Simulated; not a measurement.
# F₂GeH₄Si: a spread of methods and bases

How do the results and run time of F₂GeH₄Si respond when the settings are drawn wide?

Computed with an electronic-structure code, Gaussian basis. Level: the settings change from run to run.

### Step 1. The relaxed structure

The structure was relaxed beforehand with PBE0-D4 in a triple-zeta def2 set.

SMILES `F[SiH](F)[GeH3]`, 8 atoms, charge 0, spin multiplicity 1.

Atoms are counted from 1 here; the program's logs count them from 0.

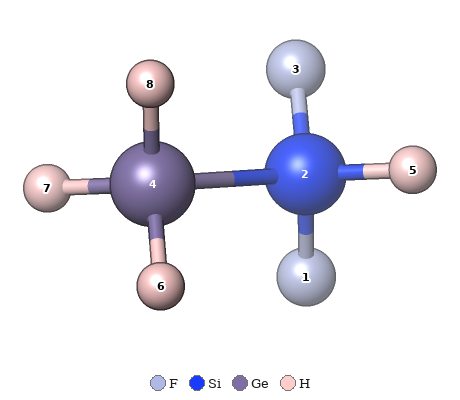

The geometry (fluorine light blue, silicon blue, germanium purple, hydrogen pink); atoms are numbered from 1 in the order of the file.

### Step 2. CAM-B3LYP/x2c-TZVPPall

Set apart from the defaults: coordinates scaled by 0.92, D3(BJ) dispersion, high accuracy, the search for lower states set to full.

in.yaml reads:

```yaml
crystal:
  periodic: [false, false, false]
  atoms:
    - {symbol: F, position_ang: [1.197699, -1.305140, 1.101649]}
    - {symbol: Si, position_ang: [1.048748, -0.116506, 0.258384]}
    - {symbol: F, position_ang: [1.824478, -0.355505, -0.961145]}
    - {symbol: Ge, position_ang: [-1.059382, 0.151290, -0.258820]}
    - {symbol: H, position_ang: [1.634343, 0.923847, 0.915268]}
    - {symbol: H, position_ang: [-1.812358, 0.358414, 0.918904]}
    - {symbol: H, position_ang: [-1.547735, -0.990497, -0.930303]}
    - {symbol: H, position_ang: [-1.201060, 1.281475, -1.095182]}
basis:
  gaussian: {orbitals: x2c-TZVPPall}
hamiltonian: {xc: {name: CAM-B3LYP}, dispersion: d3bj}
accuracy: high
scf: {lower_state_search: full}
```

Command:

```console
$ dft run in.yaml --threads 4 --pin off --events-out ev --progress --plain --max-ram 10444MiB
```

The log of the run:

```text
Functional definition: CAM-B3LYP
  name "CAM-B3LYP"
  cite "Yanai, Tew & Handy, Chem. Phys. Lett. 393, 51 (2004) doi:10.1016/j.cplett.2004.06.011"
  cite "Iikura, Tsuneda, Yanai & Hirao, J. Chem. Phys. 115, 3540 (2001) doi:10.1063/1.1383587"
  cite "Becke, Phys. Rev. A 38, 3098 (1988) doi:10.1103/PhysRevA.38.3098"
  cite "Lee, Yang & Parr, Phys. Rev. B 37, 785 (1988) doi:10.1103/PhysRevB.37.785"
  cite "Vosko, Wilk & Nusair, Can. J. Phys. 58, 1200 (1980) doi:10.1139/p80-159"
  parameter alpha = 0.19
  parameter beta = 0.46
  parameter omega = 0.33/bohr
  parameter ac = 0.81
  # Exact exchange under (alpha + beta erf(omega r))/r, Becke's under what is left of 1/r.
  exchange = (1 - alpha - beta)*b88_x + beta*b88_x_sr(omega) + alpha*exact_x + beta*exact_x_lr(omega)
  correlation = (1 - ac)*vwn5_c + ac*lyp_c
3520 factors; integrals over basis functions are off by at most 2.0e-8 eV
498 factors; integrals over basis functions are off by at most 2.3e-9 eV
mean field evaluation 1: about -70514.1970 eV, gradient 4.7e1 eV
mean field evaluation 2: about -70514.2916 eV, gradient 4.7e1 eV
mean field evaluation 4: about -70516.9300 eV, gradient 2.0e0 eV
mean field evaluation 8: about -70516.9427 eV, gradient 2.1e-1 eV
mean field evaluation 16: about -70516.9428 eV, gradient 4.4e-5 eV
mean field -70516.94275514 eV, -2591.4498481507 hartree, gradient 3.3e-8 eV, S^2 0.000000; 0 other end points of the search recorded, 0 dependent functions left out
reference -70516.94277536 eV, -2591.4498488940 hartree; 34, 34 occupied and 174, 174 virtual orbitals, 3520 factors
Total energy: -70517.07544147 eV, -2591.4547242835 hartree
Relativity: scalar
```

Run time: 6 s. Hardware: 4 threads of INTEL XEON PLATINUM 8581C at 2.30GHz, shared host; peak memory 1.4 GiB.

### Step 3. HSE06/STO-3G

Set apart from the defaults: atoms shaken by 0.15 Å, density fitting with def2-universal-jkfit, high accuracy.

in.yaml reads:

```yaml
crystal:
  periodic: [false, false, false]
  atoms:
    - {symbol: F, position_ang: [1.162843, -1.342139, 1.189817]}
    - {symbol: Si, position_ang: [1.196670, -0.034070, 0.011176]}
    - {symbol: F, position_ang: [1.978987, 0.001481, -1.208822]}
    - {symbol: Ge, position_ang: [-1.215118, 0.073533, -0.465963]}
    - {symbol: H, position_ang: [1.558567, 0.830072, 0.916525]}
    - {symbol: H, position_ang: [-2.260679, 0.020430, 1.134324]}
    - {symbol: H, position_ang: [-1.753540, -1.257531, -1.093678]}
    - {symbol: H, position_ang: [-1.381579, 1.329638, -1.210290]}
basis:
  gaussian: {orbitals: STO-3G, fitting: {mean_field: def2-universal-jkfit}}
hamiltonian: {xc: {name: HSE06}}
accuracy: high
```

Launched as before.

The log of the run, cut to the lines that bear on the results:

```text
Functional definition: HSE06
  name "HSE06"
  cite "Heyd, Scuseria & Ernzerhof, J. Chem. Phys. 118, 8207 (2003) doi:10.1063/1.1564060"
  cite "Krukau, Vydrov, Izmaylov & Scuseria, J. Chem. Phys. 125, 224106 (2006) doi:10.1063/1.2404663"
  cite "Heyd & Scuseria, J. Chem. Phys. 120, 7274 (2004) doi:10.1063/1.1668634"
  cite "Ernzerhof & Perdew, J. Chem. Phys. 109, 3313 (1998) doi:10.1063/1.476928"
  cite "Perdew, Burke & Ernzerhof, Phys. Rev. Lett. 77, 3865 (1996) doi:10.1103/PhysRevLett.77.3865"
  parent pbe
[...]
  # The whole range is PBE's own exchange, as in plane waves. The composition of these papers is wPBEh.
[...]
620 factors; integrals over basis functions are off by at most 1.6e-2 eV
620 factors; integrals over basis functions are off by at most 2.3e-10 eV
[...]
mean field -69056.87454771 eV, -2537.7933311974 hartree, gradient 7.4e-8 eV, S^2 0.000000; 0 other end points of the search recorded, 0 dependent functions left out
reference -69056.87454981 eV, -2537.7933312746 hartree; 34, 34 occupied and 7, 7 virtual orbitals, 620 factors
Total energy: -69056.87454981 eV, -2537.7933312746 hartree
```

It took 0.6 s on 4 threads of INTEL XEON PLATINUM 8581C at 2.30GHz, shared host.

### Step 4. r2SCAN/cc-pVTZ-DK

Set apart from the defaults: D4 dispersion.

in.yaml reads:

```yaml
crystal:
  periodic: [false, false, false]
  atoms:
    - {symbol: F, position_ang: [1.301846, -1.418631, 1.197444]}
    - {symbol: Si, position_ang: [1.139944, -0.126637, 0.280852]}
    - {symbol: F, position_ang: [1.983128, -0.386419, -1.044723]}
    - {symbol: Ge, position_ang: [-1.151502, 0.164446, -0.281326]}
    - {symbol: H, position_ang: [1.776460, 1.004181, 0.994857]}
    - {symbol: H, position_ang: [-1.969955, 0.389580, 0.998809]}
    - {symbol: H, position_ang: [-1.682321, -1.076627, -1.011199]}
    - {symbol: H, position_ang: [-1.305500, 1.392907, -1.190416]}
basis:
  gaussian: {orbitals: cc-pVTZ-DK}
hamiltonian: {xc: {name: r2SCAN}, dispersion: d4}
output: {forces: true}
```

Launched as before.

The log of the run, cut to the lines that bear on the results:

```text
Functional definition: r2SCAN
  name "r2SCAN"
  cite "Furness, Kaplan, Ning, Perdew & Sun, J. Phys. Chem. Lett. 11, 8208 (2020) doi:10.1021/acs.jpclett.0c02405"
  cite "Furness, Kaplan, Ning, Perdew & Sun, J. Phys. Chem. Lett. 11, 9248 (2020) doi:10.1021/acs.jpclett.0c03077"
  parent r2scan
[...]
1174 factors; their error is unknown
[...]
mean field -70511.99513463 eV, -2591.2680264506 hartree, gradient 3.2e-5 eV, S^2 0.000000; 0 other end points of the search recorded, 0 dependent functions left out
[...]
reference -70511.99514699 eV, -2591.2680269048 hartree; 34, 34 occupied and 159, 159 virtual orbitals, 1174 factors
Total energy: -70512.03042068 eV, -2591.2693231893 hartree
Relativity: scalar
Atom 0 at     1.301846    -1.418631     1.197444 Å, force     0.023917    -0.285265     0.188506 eV/Å
Atom 1 at     1.139944    -0.126637     0.280852 Å, force    -0.306891     0.339341     0.063043 eV/Å
Atom 2 at     1.983128    -0.386419    -1.044723 Å, force     0.169533    -0.064697    -0.290820 eV/Å
Atom 3 at    -1.151502     0.164446    -0.281326 Å, force    -0.027492     0.011465    -0.003070 eV/Å
Atom 4 at     1.776460     1.004181     0.994857 Å, force    -0.002632     0.024542     0.010431 eV/Å
Atom 5 at    -1.969955     0.389580     0.998809 Å, force     0.090665    -0.029539    -0.185685 eV/Å
Atom 6 at    -1.682321    -1.076627    -1.011199 Å, force     0.055303     0.174167     0.096549 eV/Å
Atom 7 at    -1.305500     1.392907    -1.190416 Å, force    -0.002403    -0.170014     0.121045 eV/Å
Dipole moment:    -0.198987     0.217741     0.039767 e Å
```

It took 1.8 s on 4 threads of INTEL XEON PLATINUM 8581C at 2.30GHz, shared host.

Largest force 0.462 eV/Å, dipole 1.43 D.

### Step 5. r2SCAN0/6-31G*

This run has multiplicity 3, D4 dispersion, the search for lower states set to off.

in.yaml, as its differences from that of step 4:

```diff
@@ -12,4 +12,5 @@
 basis:
-  gaussian: {orbitals: cc-pVTZ-DK}
-hamiltonian: {xc: {name: r2SCAN}, dispersion: d4}
-output: {forces: true}
+  gaussian: {orbitals: "6-31G*"}
+magnetization: {spin_polarized: true, initial_magnetization: 2}
+hamiltonian: {xc: {name: r2SCAN0}, dispersion: d4}
+scf: {lower_state_search: off}
```

Same command.

The log of the run, cut to the lines that bear on the results:

```text
Functional definition: r2SCAN0
  name "r2SCAN0"
  cite "Bursch, Neugebauer, Ehlert & Grimme, J. Chem. Phys. 156, 134105 (2022) doi:10.1063/5.0086040"
  cite "Furness, Kaplan, Ning, Perdew & Sun, J. Phys. Chem. Lett. 11, 8208 (2020) doi:10.1021/acs.jpclett.0c02405"
  cite "Furness, Kaplan, Ning, Perdew & Sun, J. Phys. Chem. Lett. 11, 9248 (2020) doi:10.1021/acs.jpclett.0c03077"
  parent r2scan
[...]
855 factors; integrals over basis functions are off by at most 8.8e-4 eV
[...]
mean field -69878.52311919 eV, -2567.9883592662 hartree, gradient 5.4e-6 eV, S^2 2.005109; 0 other end points of the search recorded, 0 dependent functions left out
reference -69878.52313387 eV, -2567.9883598054 hartree; 35, 33 occupied and 57, 59 virtual orbitals, 855 factors
Total energy: -69878.56561859 eV, -2567.9899210903 hartree
Checks for a lower state left out: stability, starts, cluster_reference, orbital_swaps, neighbouring_geometries, increment
```

It took 2.1 s on 4 threads of INTEL XEON PLATINUM 8581C at 2.30GHz, shared host.

⟨S²⟩ 2.005.

### Step 6. r2SCAN0/cc-pVTZ

This run has multiplicity 3, restricted open-shell orbitals, the search for lower states set to light.

in.yaml, as its differences from that of step 5:

```diff
@@ -12,5 +12,5 @@
 basis:
-  gaussian: {orbitals: "6-31G*"}
-magnetization: {spin_polarized: true, initial_magnetization: 2}
-hamiltonian: {xc: {name: r2SCAN0}, dispersion: d4}
-scf: {lower_state_search: off}
+  gaussian: {orbitals: cc-pVTZ}
+magnetization: {spin_polarized: false, initial_magnetization: 2}
+hamiltonian: {xc: {name: r2SCAN0}}
+scf: {lower_state_search: light}
```

The command is unchanged.

The log of the run, cut to the lines that bear on the results:

```text
Functional definition: r2SCAN0
  name "r2SCAN0"
  cite "Bursch, Neugebauer, Ehlert & Grimme, J. Chem. Phys. 156, 134105 (2022) doi:10.1063/5.0086040"
  cite "Furness, Kaplan, Ning, Perdew & Sun, J. Phys. Chem. Lett. 11, 8208 (2020) doi:10.1021/acs.jpclett.0c02405"
  cite "Furness, Kaplan, Ning, Perdew & Sun, J. Phys. Chem. Lett. 11, 9248 (2020) doi:10.1021/acs.jpclett.0c03077"
  parent r2scan
[...]
1230 factors; their error is unknown
[...]
mean field -69890.96354627 eV, -2568.4455365288 hartree, gradient 4.5e-6 eV, S^2 2.000000; 5 other end points of the search recorded, 0 dependent functions left out
reference -69890.96355944 eV, -2568.4455370129 hartree; 35, 33 occupied and 158, 160 virtual orbitals, 1230 factors
Total energy: -69890.96355944 eV, -2568.4455370129 hartree
```

Run time: 21 s. Hardware: 4 threads of INTEL XEON PLATINUM 8581C at 2.30GHz, shared host; peak memory 1.1 GiB.

### Step 7. LC-wPBE/ANO-RCC-VTZP

This run has charge -1, multiplicity 2, relativity set to none.

in.yaml, as its differences from that of step 6:

```diff
@@ -12,5 +12,5 @@
 basis:
-  gaussian: {orbitals: cc-pVTZ}
-magnetization: {spin_polarized: false, initial_magnetization: 2}
-hamiltonian: {xc: {name: r2SCAN0}}
-scf: {lower_state_search: light}
+  gaussian: {orbitals: ANO-RCC-VTZP}
+total_charge: -1
+magnetization: {spin_polarized: true, initial_magnetization: 1}
+hamiltonian: {xc: {name: LC-wPBE}, pseudopotentials: {relativity: none}}
```

Launched as before.

The log of the run, cut to the lines that bear on the results:

```text
Functional definition: LC-wPBE
  name "LC-wPBE"
  cite "Vydrov & Scuseria, J. Chem. Phys. 125, 234109 (2006) doi:10.1063/1.2409292"
  cite "Heyd & Scuseria, J. Chem. Phys. 120, 7274 (2004) doi:10.1063/1.1668634"
  cite "Ernzerhof & Perdew, J. Chem. Phys. 109, 3313 (1998) doi:10.1063/1.476928"
  cite "Perdew, Burke & Ernzerhof, Phys. Rev. Lett. 77, 3865 (1996) doi:10.1103/PhysRevLett.77.3865"
  parent pbe
[...]
1458 factors; their error is unknown
446 factors; integrals over basis functions are off by at most 5.9e-5 eV
[...]
mean field -69528.26651404 eV, -2555.1166664394 hartree, gradient 1.4e-5 eV, S^2 0.750732; 6 other end points of the search recorded, 0 dependent functions left out
reference -69528.26651405 eV, -2555.1166664397 hartree; 35, 34 occupied and 158, 159 virtual orbitals, 1458 factors
WARN: the results are in doubt because the basis set is contracted for relativity, which is off
Total energy: -69528.26651405 eV, -2555.1166664397 hartree
In doubt: the basis set is contracted for relativity, which is off
```

Wall time 11 s (4 threads of INTEL XEON PLATINUM 8581C at 2.30GHz, shared host); peak memory 0.97 GiB.

⟨S²⟩ 0.751. The log holds a warning on this run.

### Step 8. RPBE/STO-3G

Options: charge +1, multiplicity 2, D3(BJ) dispersion, the search for lower states set to full.

in.yaml, as its differences from that of step 7:

```diff
@@ -12,5 +12,7 @@
 basis:
-  gaussian: {orbitals: ANO-RCC-VTZP}
-total_charge: -1
+  gaussian: {orbitals: STO-3G}
+total_charge: 1
 magnetization: {spin_polarized: true, initial_magnetization: 1}
-hamiltonian: {xc: {name: LC-wPBE}, pseudopotentials: {relativity: none}}
+hamiltonian: {xc: {name: RPBE}, dispersion: d3bj}
+scf: {lower_state_search: full}
+output: {forces: true}
```

Launched as before.

The log of the run, cut to the lines that bear on the results:

```text
Functional definition: RPBE
  name "RPBE"
  cite "Hammer, Hansen & Nørskov, Phys. Rev. B 59, 7413 (1999) doi:10.1103/PhysRevB.59.7413"
  cite "Perdew, Burke & Ernzerhof, Phys. Rev. Lett. 77, 3865 (1996) doi:10.1103/PhysRevLett.77.3865"
[...]
472 factors; integrals over basis functions are off by at most 2.3e-5 eV
[...]
mean field -69063.13750369 eV, -2538.0234905846 hartree, gradient 1.3e-5 eV, S^2 0.751336; 15 other end points of the search recorded, 0 dependent functions left out
[...]
reference -69063.13752239 eV, -2538.0234912718 hartree; 34, 33 occupied and 7, 8 virtual orbitals, 472 factors
Total energy: -69064.14596006 eV, -2538.0605506726 hartree
Atom 0 at     1.301846    -1.418631     1.197444 Å, force     0.144101    -2.528711     1.755449 eV/Å
Atom 1 at     1.139944    -0.126637     0.280852 Å, force    -1.663121     2.829285     0.797215 eV/Å
Atom 2 at     1.983128    -0.386419    -1.044723 Å, force     1.483992    -0.498577    -2.654401 eV/Å
Atom 3 at    -1.151502     0.164446    -0.281326 Å, force    -2.604303     0.425287    -0.595290 eV/Å
Atom 4 at     1.776460     1.004181     0.994857 Å, force    -0.205719     0.186951     0.023516 eV/Å
Atom 5 at    -1.969955     0.389580     0.998809 Å, force     1.271267    -0.294367    -1.194678 eV/Å
Atom 6 at    -1.682321    -1.076627    -1.011199 Å, force     0.976390     1.192062     0.842578 eV/Å
Atom 7 at    -1.305500     1.392907    -1.190416 Å, force     0.597393    -1.311930     1.025610 eV/Å
Dipole moment:     0.189928     0.134308     0.119521 e Å
```

It took 2.2 s on 4 threads of INTEL XEON PLATINUM 8581C at 2.30GHz, shared host.

Largest force 3.377 eV/Å, ⟨S²⟩ 0.751.

### Step 9. RPBE/x2c-TZVPPall

Options: charge +1, multiplicity 2, restricted open-shell orbitals, atoms shaken by 0.03 Å, D4 dispersion, the search for lower states set to light.

in.yaml reads:

```yaml
crystal:
  periodic: [false, false, false]
  atoms:
    - {symbol: F, position_ang: [1.281401, -1.369607, 1.217670]}
    - {symbol: Si, position_ang: [1.107260, -0.170656, 0.268804]}
    - {symbol: F, position_ang: [1.966852, -0.342567, -0.995425]}
    - {symbol: Ge, position_ang: [-1.143312, 0.136933, -0.240843]}
    - {symbol: H, position_ang: [1.779149, 0.993274, 0.976548]}
    - {symbol: H, position_ang: [-1.966623, 0.397396, 1.007535]}
    - {symbol: H, position_ang: [-1.679801, -1.080803, -1.031058]}
    - {symbol: H, position_ang: [-1.319618, 1.396928, -1.171032]}
basis:
  gaussian: {orbitals: x2c-TZVPPall}
total_charge: 1
magnetization: {spin_polarized: false, initial_magnetization: 1}
hamiltonian: {xc: {name: RPBE}, dispersion: d4}
scf: {lower_state_search: light}
```

The command is unchanged.

The log of the run:

```text
Functional definition: RPBE
  name "RPBE"
  cite "Hammer, Hansen & Nørskov, Phys. Rev. B 59, 7413 (1999) doi:10.1103/PhysRevB.59.7413"
  cite "Perdew, Burke & Ernzerhof, Phys. Rev. Lett. 77, 3865 (1996) doi:10.1103/PhysRevLett.77.3865"
  parameter kappa = 0.804
  parameter beta = 0.06672455060314922
  exchange = rpbe_x(kappa = kappa, mu = beta*pi^2/3)
  correlation = pbe_c(beta = beta)
1230 factors; their error is unknown
mean field evaluation 1: about -70488.3909 eV, gradient 9.6e1 eV
mean field evaluation 2: about -70278.7918 eV, gradient 3.1e2 eV
mean field evaluation 4: about -70500.3442 eV, gradient 2.5e1 eV
mean field evaluation 8: about -70501.7851 eV, gradient 7.3e-1 eV
mean field evaluation 16: about -70501.7719 eV, gradient 1.3e-3 eV
mean field evaluation 32: about -70499.9537 eV, gradient 3.9e0 eV
mean field -70501.77192225 eV, -2590.8923303254 hartree, gradient 1.4e-5 eV, S^2 0.750000; 2 other end points of the search recorded, 0 dependent functions left out
reference -70501.77196219 eV, -2590.8923317929 hartree; 34, 33 occupied and 174, 175 virtual orbitals, 1230 factors
Total energy: -70502.21188471 eV, -2590.9084986475 hartree
Relativity: scalar
```

It took 2.5 s on 4 threads of INTEL XEON PLATINUM 8581C at 2.30GHz, shared host.

### Step 10. B3LYP/ANO-RCC-VTZP

Set apart from the defaults: atoms shaken by 0.15 Å, D3(BJ) with three-body dispersion, high accuracy.

in.yaml reads:

```yaml
crystal:
  periodic: [false, false, false]
  atoms:
    - {symbol: F, position_ang: [1.431507, -1.511092, 1.169801]}
    - {symbol: Si, position_ang: [1.091560, -0.049018, 0.220260]}
    - {symbol: F, position_ang: [2.016491, -0.443628, -0.982798]}
    - {symbol: Ge, position_ang: [-1.301778, 0.238332, -0.357808]}
    - {symbol: H, position_ang: [1.749785, 1.271208, 1.076957]}
    - {symbol: H, position_ang: [-1.803998, 0.203853, 0.974173]}
    - {symbol: H, position_ang: [-1.779938, -1.364309, -1.002313]}
    - {symbol: H, position_ang: [-1.359902, 1.389931, -1.059304]}
basis:
  gaussian: {orbitals: ANO-RCC-VTZP}
hamiltonian: {xc: {name: B3LYP}, dispersion: d3bjatm}
accuracy: high
```

Same command.

The log of the run, cut to the lines that bear on the results:

```text
Functional definition: B3LYP
  name "B3LYP"
  cite "Stephens, Devlin, Chabalowski & Frisch, J. Phys. Chem. 98, 11623 (1994) doi:10.1021/j100096a001"
  cite "Becke, Phys. Rev. A 38, 3098 (1988) doi:10.1103/PhysRevA.38.3098"
  cite "Lee, Yang & Parr, Phys. Rev. B 37, 785 (1988) doi:10.1103/PhysRevB.37.785"
  cite "Vosko, Wilk & Nusair, Can. J. Phys. 58, 1200 (1980) doi:10.1139/p80-159"
[...]
3646 factors; integrals over basis functions are off by at most 4.5e-9 eV
[...]
mean field -70516.56050104 eV, -2591.4358005719 hartree, gradient 1.8e-8 eV, S^2 0.000000; 0 other end points of the search recorded, 0 dependent functions left out
reference -70516.56054849 eV, -2591.4358023155 hartree; 34, 34 occupied and 159, 159 virtual orbitals, 3646 factors
Total energy: -70516.83214143 eV, -2591.4457831718 hartree
Relativity: scalar
```

Wall time 37 s (4 threads of INTEL XEON PLATINUM 8581C at 2.30GHz, shared host); peak memory 1.3 GiB.

### Step 11. The runs in one table

| level | charge | multiplicity | geometry | functions | energy (eV) | time |
| --- | --- | --- | --- | --- | --- | --- |
| CAM-B3LYP/x2c-TZVPPall | 0 | 1 | scaled | 208 | -70517.075 | 6 s |
| HSE06/STO-3G | 0 | 1 | shaken | 41 | -69056.875 | 0.6 s |
| r2SCAN/cc-pVTZ-DK | 0 | 1 | relaxed | 193 | -70512.030 | 1.8 s |
| r2SCAN0/6-31G* | 0 | 3 | relaxed | 92 | -69878.566 | 2.1 s |
| r2SCAN0/cc-pVTZ | 0 | 3 | relaxed | 193 | -69890.964 | 21 s |
| LC-wPBE/ANO-RCC-VTZP | -1 | 2 | relaxed | 193 | -69528.267 | 11 s |
| RPBE/STO-3G | 1 | 2 | relaxed | 41 | -69064.146 | 2.2 s |
| RPBE/x2c-TZVPPall | 1 | 2 | shaken | 208 | -70502.212 | 2.5 s |
| B3LYP/ANO-RCC-VTZP | 0 | 1 | shaken | 193 | -70516.832 | 37 s |

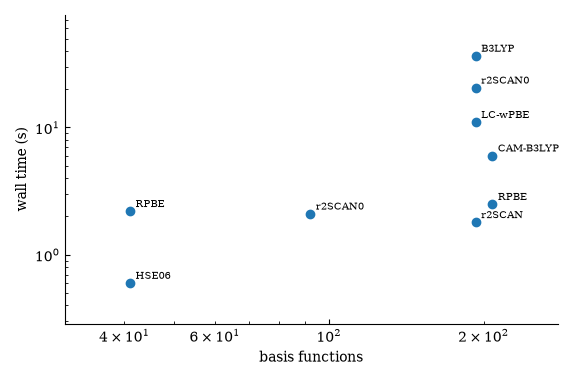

Wall time against the number of basis functions (shared host).

### Step 12. Summary of results

| quantity | value |
| --- | --- |
| runs | 9 |
| quickest | HSE06/STO-3G, 0.6 s |
| slowest | B3LYP/ANO-RCC-VTZP, 37 s |

**Reading.** The runs differ in state or geometry as well as level, so their energies can't be set against each other. B3LYP/ANO-RCC-VTZP took 61 times as long as HSE06/STO-3G. The jobs differ in tasks and options as well as level. At the PBE0-D4/def2-TZVP geometry and in the same state, runs without warnings or point charges leave forces up to 0.46 eV/Å (r2SCAN/cc-pVTZ-DK).

Hardware used for the timed runs behind this: 4 threads of Intel Xeon Platinum 8581C. The machines were shared, and the program was a development build.
